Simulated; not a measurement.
# CuBiSeO: one candidate structure, part 2 of 3

Where does CuBiSeO go from the start given, structure listed in a database for this formula (P4/nmm, No. 129)?

DFT PBE, scalar-relativistic, plane waves, PAW.

### Step 3. Relaxing cell and atoms

input.yaml

```yaml
crystal:
  lattice:
    - [3.949713, 0.0, 0.0]
    - [0.0, 3.949713, 0.0]
    - [0.0, 0.0, 9.067505]
  atoms:
    - { symbol: Cu, position: [0.0, 0.0, 0.5] }
    - { symbol: Cu, position: [0.5, 0.5, 0.5] }
    - { symbol: Bi, position: [0.0, 0.5, 0.860179] }
    - { symbol: Bi, position: [0.5, 0.0, 0.139821] }
    - { symbol: Se, position: [0.5, 0.0, 0.672824] }
    - { symbol: Se, position: [0.0, 0.5, 0.327176] }
    - { symbol: O, position: [0.5, 0.5, 0.0] }
    - { symbol: O, position: [0.0, 0.0, 0.0] }
basis:
  ecutwfc: 420
kpoints:
  mp_grid: { grid: [10, 10, 4] }
hamiltonian:
  xc: pbe
scf:
  occupations: { method: gaussian, width: 0.01 }
output:
  forces: true
  stress: true
  eigenvalues: true
  write_density: true
  write_potential: true
  elf: true
  volumetric_format: npy
relax:
  adjacent_minimum: "off"
  f_tol: 0.01
  max_steps: 80
  cell: { stress_tol: 0.05 }
```

The run is started by

```bash
dft run input.yaml --threads 1 --pin off --max-ram 2560MiB --backend cpu --events-out ev --progress --plain --runs-dir out
```

The program printed:

```text
Warning: RAYON_NUM_THREADS=1 ignored (pool sized by the plan → 1); use --threads N
Engine: dft, aarch64-unknown-linux-gnu
Pseudopotentials: kind: paw
Pseudopotential: Cu, paw, valence charge 19, recommended cutoff 420 eV (normal), Cu.paw
Pseudopotential: Bi, paw, valence charge 15, recommended cutoff 420 eV (normal), Bi.paw
Pseudopotential: Se, paw, valence charge 16, recommended cutoff 420 eV (normal), Se.paw
Pseudopotential: O, paw, valence charge 6, recommended cutoff 420 eV (normal), O.paw
Functional definition: PBE
  parameter kappa = 0.804
  parameter beta = 0.06672455060314922
  exchange = pbe_x(kappa = kappa, mu = beta*pi^2/3)
  correlation = pbe_c(beta = beta)
Crystal: 8 atoms, lattice volume = 141.455 Å³
Basis set: ecut = 420 eV, 2767 PW (Γ), exchange–correlation on 54×54×128 points (8 copies of the dense FFT grid, shifted against one another)
Bands: 68, of which v1, the nominal top of the filled ones, is band 56 counted from 1 (55 counted from 0)
Symmetry: 16 space group operations
Space group: P4/nmm (ITA 129), of the structure as read, at distance tolerance 5.2e-5 Å
k-points: 63 of 400
Non-local potential: Cu, projectors of the file, l = 0: 3, l = 1: 2, l = 2: 3, l = 3: 1
Non-local potential: Bi, projectors of the file, l = 0: 2, l = 1: 2, l = 2: 2, l = 3: 2
Non-local potential: Se, projectors of the file, l = 0: 2, l = 1: 2, l = 2: 3, l = 3: 1
Non-local potential: O, projectors of the file, l = 0: 2, l = 1: 2, l = 2: 1
PAW form: soft (Blöchl's): semilocal exchange-correlation on the pseudo side does not see the compensation charge
PAW one-centre angular grid: Cu, 590 points (default); XC on 64 Gauss nodes
PAW one-centre angular grid: Bi, 590 points (default); XC on 64 Gauss nodes
PAW one-centre angular grid: Se, 590 points (default); XC on 64 Gauss nodes
PAW one-centre angular grid: O, 110 points (default); XC on 64 Gauss nodes
Initial density: superposition of atomic densities (neutral atoms: chi_scale 0, normalization atom), corrected by the library's trained network
Initial wavefunctions: pseudopotential atomic-orbital guess
Functional: x = pbe(κ = 0.804, μ = 0.2195149727645171), c = pbe(β = 0.06672455060314922)
SCF iter   1: F=—  HF=-50116.671245 eV  |F-HF|=—  |Δ(HF+E_count)|=         —  Δρ=3.09e-3  dr2=1.52e-2  ethr=1.77e-3  ⟨swp⟩=6.0  Hψ=15558  notcnv=0  defer=12
preconditioner: auto → Resta (q_TF=auto, 2.624 Å⁻¹)  ε∞=4.5  [insulator: Δε(μ)=0.262 eV  Ē_g=14.596 eV  σ=0.010 eV  W_gap=1.00  n_scr=46 (ndim 8)  ℏωp=27.2 eV  f_vac=0.004  D(μ)=0.00/eV (n_scr^D=0)  ε∞_Penn≈4.5]
SCF iter   2: F=—  HF=-50116.670485 eV  |F-HF|=—  |Δ(HF+E_count)|=   7.59e-4  Δρ=1.38e-3  dr2=3.79e-3  ethr=1.36e-5  ⟨swp⟩=2.4  Hψ=7151  notcnv=0  defer=355
SCF iter   3: F=—  HF=-50116.670240 eV  |F-HF|=—  |Δ(HF+E_count)|=   2.45e-4  Δρ=8.10e-4  dr2=7.67e-4  ethr=3.39e-6  ⟨swp⟩=2.0  Hψ=5462  notcnv=0  defer=355
SCF iter   4: F=—  HF=-50116.670094 eV  |F-HF|=—  |Δ(HF+E_count)|=   1.47e-4  Δρ=1.64e-4  dr2=3.99e-5  ethr=6.84e-7  ⟨swp⟩=2.0  Hψ=5996  notcnv=0  defer=355
SCF iter   5: F=—  HF=-50116.670023 eV  |F-HF|=—  |Δ(HF+E_count)|=   7.08e-5  Δρ=4.65e-5  dr2=4.78e-6  ethr=3.56e-8  ⟨swp⟩=2.0  Hψ=6654  notcnv=0  defer=355
SCF iter   6: F=—  HF=-50116.670022 eV  |F-HF|=—  |Δ(HF+E_count)|=   5.54e-7  Δρ=1.92e-5  dr2=5.65e-7  ethr=4.27e-9  ⟨swp⟩=2.1  Hψ=6148  notcnv=0  defer=355
SCF iter   7: F=-50116.670022 eV  HF=-50116.670022 eV  |F-HF|=2.28e-9  |Δ(HF+E_count)|=   1.66e-8  Δρ=6.49e-6  dr2=6.17e-8  ethr=8.93e-11  ⟨swp⟩=13.6  Hψ=33928  notcnv=0
SCF 1 converged in 7 iterations: F = -50116.670022 eV  dr2 = 6.17e-8
  Residual-converged pass: ⟨swp⟩=1.1  Hψ=4541  notcnv=0  max |occ|·‖R‖ = 7.0e-9 eV (tolerance 1.0e-8 eV)  dr2=6.17e-8  dr2_onsite=2.99e-8  max |Δocc| = 2.6e-98
relax step   1: F+E_penalty+E_count = -50116.67002218 eV  Δ(F+E_penalty+E_count) = +0.000e0 eV  max|allowed force component| = 1.560e-2 eV/Å  Δτ_max = 0.0000 Å  P = +0.471 GPa  Ω = 141.455 Å³  (7 SCF iters, dr2 threshold 1.00e-7 eV, accepted)
Crystal: 8 atoms, lattice volume = 144.362 Å³
Basis set: ecut = 420 eV, 2839 PW (Γ), exchange–correlation on 54×54×128 points (8 copies of the dense FFT grid, shifted against one another)
Initial density: handed on by an earlier stage of this run
Initial wavefunctions: those handed on with the density
iter 1 solved again at ethr=2.93e-5 eV; its pass at ethr=3.10e-3 eV (dr2=3.28e-2 eV) is discarded
SCF iter   1: F=—  HF=-50116.662036 eV  |F-HF|=—  |Δ(HF+E_count)|=         —  Δρ=2.38e-3  dr2=3.29e-2  ethr=2.93e-5  ⟨swp⟩=3.0  Hψ=18596  notcnv=0
preconditioner: auto → Resta (q_TF=auto, 2.615 Å⁻¹)  ε∞=4.4  [insulator: Δε(μ)=0.093 eV  Ē_g=14.517 eV  σ=0.010 eV  W_gap=1.00  n_scr=46 (ndim 8)  ℏωp=26.9 eV  f_vac=0.009  D(μ)=0.00/eV (n_scr^D=0)  ε∞_Penn≈4.4]
SCF iter   2: F=—  HF=-50116.657978 eV  |F-HF|=—  |Δ(HF+E_count)|=   4.06e-3  Δρ=1.08e-3  dr2=5.75e-3  ethr=2.93e-5  ⟨swp⟩=2.5  Hψ=5094  notcnv=0
SCF iter   3: F=—  HF=-50116.657405 eV  |F-HF|=—  |Δ(HF+E_count)|=   5.73e-4  Δρ=2.84e-4  dr2=1.08e-4  ethr=5.14e-6  ⟨swp⟩=3.2  Hψ=6126  notcnv=0
SCF iter   4: F=—  HF=-50116.657350 eV  |F-HF|=—  |Δ(HF+E_count)|=   5.55e-5  Δρ=2.13e-4  dr2=5.61e-5  ethr=9.68e-8  ⟨swp⟩=2.0  Hψ=7812  notcnv=0
SCF iter   5: F=—  HF=-50116.657346 eV  |F-HF|=—  |Δ(HF+E_count)|=   3.60e-6  Δρ=3.51e-5  dr2=3.47e-6  ethr=5.01e-8  ⟨swp⟩=2.0  Hψ=5280  notcnv=0
SCF iter   6: F=-50116.657346 eV  HF=-50116.657346 eV  |F-HF|=3.75e-8  |Δ(HF+E_count)|=   4.38e-7  Δρ=1.11e-5  dr2=2.36e-7  ethr=6.77e-10  ⟨swp⟩=11.4  Hψ=39494  notcnv=0
SCF 2 converged in 6 iterations: F = -50116.657346 eV  dr2 = 2.36e-7
relax step   2: F+E_penalty+E_count = -50116.65734631 eV  Δ(F+E_penalty+E_count) = +1.268e-2 eV  max|allowed force component| = 1.389e-1 eV/Å  Δτ_max = 0.0271 Å  P = -0.646 GPa  Ω = 144.362 Å³  energy of the carried Pulay correction = -3.889e-3 eV  (6 SCF iters, dr2 threshold 7.58e-7 eV, rejected (line search))
Crystal: 8 atoms, lattice volume = 142.308 Å³
Basis set: ecut = 420 eV, 2775 PW (Γ), exchange–correlation on 54×54×128 points (8 copies of the dense FFT grid, shifted against one another)
iter 1 solved again at ethr=1.24e-5 eV; its pass at ethr=3.10e-3 eV (dr2=1.38e-2 eV) is discarded
SCF iter   1: F=—  HF=-50116.672285 eV  |F-HF|=—  |Δ(HF+E_count)|=         —  Δρ=1.83e-3  dr2=1.39e-2  ethr=1.24e-5  ⟨swp⟩=3.1  Hψ=18640  notcnv=0
preconditioner: auto → Resta (q_TF=auto, 2.622 Å⁻¹)  ε∞=4.5  [insulator: Δε(μ)=0.293 eV  Ē_g=14.547 eV  σ=0.010 eV  W_gap=1.00  n_scr=46 (ndim 8)  ℏωp=27.1 eV  f_vac=0.006  D(μ)=0.00/eV (n_scr^D=0)  ε∞_Penn≈4.5]
SCF iter   2: F=—  HF=-50116.670400 eV  |F-HF|=—  |Δ(HF+E_count)|=   1.89e-3  Δρ=8.19e-4  dr2=2.28e-3  ethr=1.24e-5  ⟨swp⟩=2.3  Hψ=5101  notcnv=0
SCF iter   3: F=—  HF=-50116.670175 eV  |F-HF|=—  |Δ(HF+E_count)|=   2.25e-4  Δρ=1.91e-4  dr2=3.25e-5  ethr=2.03e-6  ⟨swp⟩=2.3  Hψ=6518  notcnv=0
SCF iter   4: F=—  HF=-50116.670102 eV  |F-HF|=—  |Δ(HF+E_count)|=   7.33e-5  Δρ=1.43e-4  dr2=2.13e-5  ethr=2.90e-8  ⟨swp⟩=2.0  Hψ=7812  notcnv=0
SCF iter   5: F=—  HF=-50116.670110 eV  |F-HF|=—  |Δ(HF+E_count)|=   8.22e-6  Δρ=2.94e-5  dr2=1.85e-6  ethr=1.90e-8  ⟨swp⟩=2.0  Hψ=5242  notcnv=0
SCF iter   6: F=—  HF=-50116.670103 eV  |F-HF|=—  |Δ(HF+E_count)|=   7.16e-6  Δρ=7.91e-6  dr2=1.50e-7  ethr=1.65e-9  ⟨swp⟩=2.2  Hψ=6863  notcnv=0
SCF iter   7: F=—  HF=-50116.670103 eV  |F-HF|=—  |Δ(HF+E_count)|=   3.92e-8  Δρ=2.39e-6  dr2=9.67e-9  ethr=1.34e-10  ⟨swp⟩=2.0  Hψ=7223  notcnv=0
SCF iter   8: F=—  HF=-50116.670103 eV  |F-HF|=—  |Δ(HF+E_count)|=   1.67e-9  Δρ=6.50e-7  dr2=8.46e-10  ethr=8.63e-12  ⟨swp⟩=2.0  Hψ=7273  notcnv=0
SCF iter   9: F=-50116.670103 eV  HF=-50116.670103 eV  |F-HF|=2.18e-11  |Δ(HF+E_count)|=  5.53e-10  Δρ=2.37e-7  dr2=7.81e-11  ethr=1.00e-12  ⟨swp⟩=7.0  Hψ=22514  notcnv=0
SCF 3 converged in 9 iterations: F = -50116.670103 eV  dr2 = 7.81e-11
relax step   3: F+E_penalty+E_count = -50116.67010268 eV  Δ(F+E_penalty+E_count) = -8.050e-5 eV  max|allowed force component| = 2.423e-2 eV/Å  Δτ_max = 0.0062 Å  P = +0.005 GPa  Ω = 142.308 Å³  energy of the carried Pulay correction = -1.150e-3 eV  (9 SCF iters, accepted)
[... 11 lines left out ...]
relax step   4: F+E_penalty+E_count = -50116.67017826 eV  Δ(F+E_penalty+E_count) = -7.559e-5 eV  max|allowed force component| = 1.383e-2 eV/Å  Δτ_max = 0.0014 Å  P = +0.012 GPa  Ω = 142.301 Å³  energy of the carried Pulay correction = -1.140e-3 eV  (6 SCF iters, dr2 threshold 3.67e-8 eV, accepted)
[... 11 lines left out ...]
relax step   5: F+E_penalty+E_count = -50116.67017967 eV  Δ(F+E_penalty+E_count) = -1.404e-6 eV  max|allowed force component| = 1.057e-3 eV/Å  Δτ_max = 0.0016 Å  P = -0.008 GPa  Ω = 142.329 Å³  energy of the carried Pulay correction = -1.178e-3 eV  (6 SCF iters, dr2 threshold 1.19e-8 eV, accepted)
Initial wavefunctions: pseudopotential atomic-orbital guess (no wavefunctions were taken with the density)
iter 1 solved again at ethr=7.29e-8 eV; its pass at ethr=3.10e-3 eV (dr2=8.16e-5 eV) is discarded
SCF iter   1: F=—  HF=-50116.670783 eV  |F-HF|=—  |Δ(HF+E_count)|=         —  Δρ=2.14e-4  dr2=1.55e-6  ethr=7.29e-8  ⟨swp⟩=4.1  Hψ=28644  notcnv=0
preconditioner: auto → Resta (q_TF=auto, 2.621 Å⁻¹)  ε∞=4.5  [insulator: Δε(μ)=0.265 eV  Ē_g=14.549 eV  σ=0.010 eV  W_gap=1.00  n_scr=46 (ndim 8)  ℏωp=27.1 eV  f_vac=0.006  D(μ)=0.00/eV (n_scr^D=0)  ε∞_Penn≈4.5]
SCF iter   2: F=—  HF=-50116.671203 eV  |F-HF|=—  |Δ(HF+E_count)|=   4.21e-4  Δρ=1.08e-4  dr2=3.95e-7  ethr=1.38e-9  ⟨swp⟩=2.0  Hψ=6949  notcnv=0
SCF iter   3: F=—  HF=-50116.671371 eV  |F-HF|=—  |Δ(HF+E_count)|=   1.68e-4  Δρ=6.38e-6  dr2=1.62e-8  ethr=3.53e-10  ⟨swp⟩=2.0  Hψ=6008  notcnv=0
SCF iter   4: F=—  HF=-50116.671371 eV  |F-HF|=—  |Δ(HF+E_count)|=   2.51e-7  Δρ=1.68e-6  dr2=1.51e-9  ethr=1.45e-11  ⟨swp⟩=2.0  Hψ=7812  notcnv=0
iter 5 did not close the SCF: its close was put off for the readings that it lacked (scf_convergence_deferred on its scf_iter line)
SCF iter   5: F=-50116.671371 eV  HF=-50116.671371 eV  |F-HF|=6.98e-10  |Δ(HF+E_count)|=   1.55e-8  Δρ=3.37e-7  dr2=5.42e-11  ethr=1.35e-12  ⟨swp⟩=2.0  Hψ=5579  notcnv=0
SCF iter   6: F=-50116.671371 eV  HF=-50116.671371 eV  |F-HF|=4.37e-11  |Δ(HF+E_count)|=  6.84e-10  Δρ=1.15e-7  dr2=1.64e-11  ethr=1.00e-12  ⟨swp⟩=5.1  Hψ=22337  notcnv=0
SCF 6 converged in 6 iterations: F = -50116.671371 eV  dr2 = 1.64e-11
relax step   6: F+E_penalty+E_count = -50116.67137130 eV  Δ(F+E_penalty+E_count) = -1.192e-3 eV  max|allowed force component| = 8.824e-4 eV/Å  Δτ_max = 0.0000 Å  P = +0.002 GPa  Ω = 142.329 Å³  stress off target by 3.39e-2 GPa  SCF on the basis re-selected at this cell (its energy is not comparable with the rows above)  (6 SCF iters)
basis re-selected at this cell: Δ(F+E_penalty+E_count) = -1.192e-3 eV, ΔP = +0.010 GPa vs the last step (what re-selecting the basis moved, of the pressure what is left beyond the Pulay correction that the steps carried, after the strain that the cell walked since its last selection, with what the two solves' SCF thresholds leave and, on support functions, any second-order correction that the steps lacked; it is no measure of the basis error at this ecutwfc). This SCF's stress stands 3.39e-2 GPa from its target on what of the cell is left free (relax.cell.stress_tol is 5.00e-2 GPa) and its largest allowed force component is 8.82e-4 eV/Å (relax.f_tol is 1.00e-2 eV/Å): within both
SCF converged after 6 iterations
Free energy (F): -50116.671371 eV
Harris-Foulkes:  -50116.671371 eV  (|F-HF|=4.37e-11)
Internal energy: -50116.671371 eV  (E = F + TS)
E sigma→0 (E₀):  -50116.671371 eV
Fermi energy:    12.026090 eV
--- Per-component energies (eV) ---
  E_band       = -1673.034592
  E_kinetic    = 1788.225530
  E_local      = -20039.392769  (includes V_loc(G=0)·N_el)
  E_nonlocal   = 833.215388
  E_hartree    = 8895.720145
  E_xc         = -837.064307
  E_vxc        = -903.138390  (∫ρ·V_xc dr)
  E_paw        = -28808.543528  (= ΣΔE_a)
  E_vpaw       = -1143.388331  (= ΣTr[D̂ρ^β])
  E_aug_tail   = 0.003117  (compensation charges beyond the density's cutoff)
  E_ewald      = -11948.834947
  E_smearing   = -0.000000  (= −TS)
  E_closure    = -0.000000  (closes the sum)
  Σ components = -50116.671371   (vs F -50116.671371, Δ=0.00e0)
--- Forces (eV/Å), atoms counted from 1 ---
  atom   1  Cu     0.00000000     0.00000000     0.00000000
  atom   2  Cu     0.00000000     0.00000000    -0.00000000
  atom   3  Bi     0.00000000     0.00000000    -0.00088238
  atom   4  Bi     0.00000000     0.00000000     0.00088238
  atom   5  Se     0.00000000     0.00000000     0.00047323
  atom   6  Se     0.00000000     0.00000000    -0.00047323
  atom   7  O      0.00000000     0.00000000    -0.00000000
  atom   8  O      0.00000000     0.00000000    -0.00000000
  max |Σ_I F_I| component: 5.55e-17 eV/Å
--- Stress (GPa, compression-positive) ---
       -0.014169       0.000000       0.000000
        0.000000      -0.014169       0.000000
        0.000000       0.000000       0.033871
  P = ⅓ Tr σ = 0.0018 GPa (0.018 kbar)
--- Band table (eV; the first three rows and the last of 63) ---
  k-point 0: bands = ["-99.8110", "-99.8084", "-57.2324", "-57.2324", "-57.2145", "-57.2145", "-57.1875", "-57.1842", "-35.7153", "-35.7153", "-35.7153", "-35.7153", "-35.7148", "-35.7148", "-35.7060", "-35.7059", "-35.7041", "-35.7041", "-12.0161", "-11.8497", "-11.8497", "-11.8447", "-11.8441", "-11.8175", "-11.8038", "-11.7902", "-11.7902", "-11.7802", "-8.1970", "-5.9221", "-1.9170", "-1.7151", "0.8906", "2.6664", "5.7035", "5.7035", "7.0026", "7.9145", "8.1639", "8.1639", "8.3125", "8.6231", "8.6231", "8.9606", "8.9606", "9.1235", "9.1356", "9.9760", "10.0331", "10.4227", "10.5866", "10.5866", "10.7811", "11.1111", "11.5550", "11.5550", "12.1904", "12.8572", "15.0199", "15.0199", "15.4131", "15.8310", "15.8592", "15.8592", "16.4655", "16.9896", "18.8347", "18.8347"]
  k-point 1: bands = ["-99.8110", "-99.8085", "-57.2324", "-57.2324", "-57.2145", "-57.2145", "-57.1875", "-57.1842", "-35.7153", "-35.7153", "-35.7153", "-35.7153", "-35.7148", "-35.7148", "-35.7060", "-35.7059", "-35.7041", "-35.7041", "-12.0161", "-11.8498", "-11.8498", "-11.8447", "-11.8441", "-11.8174", "-11.8038", "-11.7902", "-11.7902", "-11.7802", "-8.1969", "-5.9221", "-2.0489", "-1.5408", "0.7989", "2.7247", "5.7024", "5.7024", "6.9171", "8.0531", "8.2230", "8.2230", "8.3108", "8.5652", "8.5652", "8.9371", "8.9371", "9.0931", "9.1235", "10.0258", "10.0365", "10.4227", "10.5466", "10.5466", "10.7811", "11.1031", "11.7060", "11.7060", "12.2343", "12.5360", "14.6130", "14.6130", "15.4567", "16.2510", "16.2510", "16.2890", "16.3565", "17.1667", "18.7731", "18.7731"]
  k-point 2: bands = ["-99.8110", "-99.8085", "-57.2324", "-57.2324", "-57.2145", "-57.2145", "-57.1875", "-57.1842", "-35.7153", "-35.7153", "-35.7153", "-35.7153", "-35.7148", "-35.7148", "-35.7060", "-35.7059", "-35.7041", "-35.7041", "-12.0161", "-11.8498", "-11.8498", "-11.8447", "-11.8441", "-11.8174", "-11.8038", "-11.7902", "-11.7902", "-11.7802", "-8.1967", "-5.9221", "-2.1221", "-1.4216", "0.7075", "2.7795", "5.7014", "5.7014", "6.8451", "8.1919", "8.3094", "8.3283", "8.3283", "8.4575", "8.4575", "8.9179", "8.9179", "9.0352", "9.1235", "10.0398", "10.0679", "10.4226", "10.5150", "10.5150", "10.7811", "11.1541", "11.8613", "11.8613", "12.1580", "12.3192", "14.3164", "14.3164", "15.5104", "16.2416", "16.5272", "16.5272", "16.9550", "17.2168", "18.7044", "18.7044"]
  k-point 62: bands = ["-99.8097", "-99.8097", "-57.2341", "-57.2341", "-57.2130", "-57.2130", "-57.1858", "-57.1858", "-35.7155", "-35.7155", "-35.7153", "-35.7153", "-35.7146", "-35.7146", "-35.7054", "-35.7054", "-35.7042", "-35.7042", "-12.0031", "-12.0031", "-11.8312", "-11.8312", "-11.7949", "-11.7949", "-11.7890", "-11.7890", "-11.7802", "-11.7802", "-6.6507", "-6.6507", "-0.8282", "-0.8282", "0.2528", "0.2528", "5.6417", "5.6417", "6.9212", "6.9212", "7.2212", "7.2212", "7.6656", "7.6656", "8.5662", "8.5662", "9.2652", "9.2652", "9.4836", "9.4836", "9.8405", "9.8405", "10.0326", "10.0326", "10.2369", "10.2369", "10.9413", "10.9413", "13.4467", "13.4467", "14.3579", "14.3579", "14.8165", "14.8165", "17.3704", "17.3704", "18.5333", "18.5333", "19.8911", "19.8911"]
--- Relaxed structure (5 steps of the walk, 4 accepted, 1 SCFs on fresh bases) ---
  F+E_penalty+E_count = -50116.67137130 eV   max|allowed force component| = 8.824e-4 eV/Å   (the final SCF, on the basis selected at the relaxed cell)
  cell:  # Å, volume = 142.3291 Å³
    - [3.953684552520958, 7.812925192669208e-35, 0.0]
    - [7.812925192669208e-35, 3.953684552520958, 0.0]
    - [0.0, 0.0, 9.105205688332095]
  atoms:
    - { symbol: Cu, position: [5.4980675212359055e-36, 1.72616775820655e-37, 0.5] }
    - { symbol: Cu, position: [0.5, 0.5, 0.5] }
    - { symbol: Bi, position: [-4.180376529949785e-36, 0.5, 0.860567807973238] }
    - { symbol: Bi, position: [0.5, 1.0118914444659145e-37, 0.1394321920267621] }
    - { symbol: Se, position: [0.5, 1.0118914444659145e-37, 0.6724787198316736] }
    - { symbol: Se, position: [-1.3827943011322727e-36, 0.5, 0.3275212801683264] }
    - { symbol: O, position: [0.5, 0.5, 1.1957006613015497e-20] }
    - { symbol: O, position: [-3.3518904097933224e-37, 5.35707235305481e-38, 1.1957006613015402e-20] }
```

Run time: 5.4 min. Hardware: 1 thread of Arm Neoverse V1, shared host; peak memory 0.71 GiB.

Step by step:

| step | energy from step 1 (eV/cell) | largest force component (eV/Å) | pressure (GPa) | volume (Å³) |
| --- | --- | --- | --- | --- |
| 1 | 0.0000 | 0.0156 | 0.47 | 141.46 |
| 2 | 0.0127 | 0.1389 | -0.65 | 144.36 |
| 3 | -0.0001 | 0.0242 | 0.00 | 142.31 |
| 4 | -0.0002 | 0.0138 | 0.01 | 142.30 |
| 5 | -0.0002 | 0.0011 | -0.01 | 142.33 |
| 6 | -0.0013 | 0.0009 | 0.00 | 142.33 |

Step 1 is the start. Step 6 repeats the geometry before it on a plane-wave basis chosen anew for that cell, so its energy need not be comparable with the rows above. Step 2 was tried and not accepted.

|  | before | after | change |
| --- | --- | --- | --- |
| a (Å) | 3.950 | 3.954 | +0.1 % |
| b (Å) | 3.950 | 3.954 | +0.1 % |
| c (Å) | 9.068 | 9.105 | +0.4 % |
| volume (Å³/atom) | 17.68 | 17.79 | +0.6 % |
| shortest distance (Å) | 2.347 | 2.349 | +0.1 % |
| space group (0.01 Å) | P4/nmm | P4/nmm | same |

The run keeps the 16 symmetry operations of the start, so it could not have lowered the symmetry.

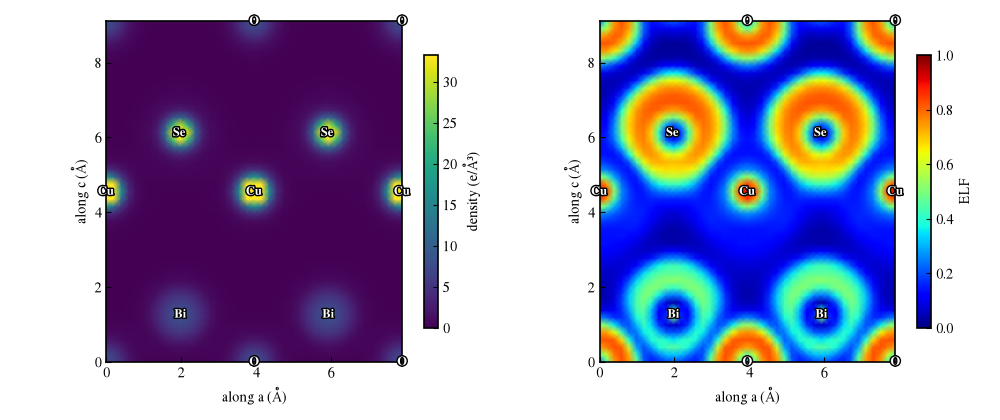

Density (left) and ELF (right) in a lattice plane of the grid's cell (edges 3.95 and 9.11 Å, at 0.000 of the third edge), which holds Cu and Bi and Se and O. Only atoms in the plane are labelled; the density scale stops at 33.24 e/Å³. Both are smooth fields of the valence electrons: close to the nuclei they are not physical.

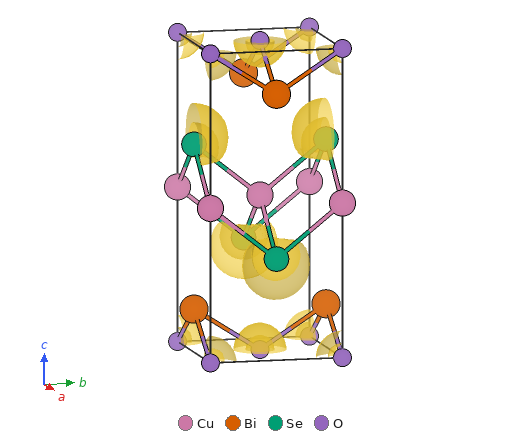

Surface of ELF = 0.76, drawn in one cell.

The highest ELF values outside the cores: 0.83 in the shell around O, 0.6 Å from O; 0.82 beside Se, off the lines to its neighbours, 0.9 Å from Se.

[end of part 2 of 3]
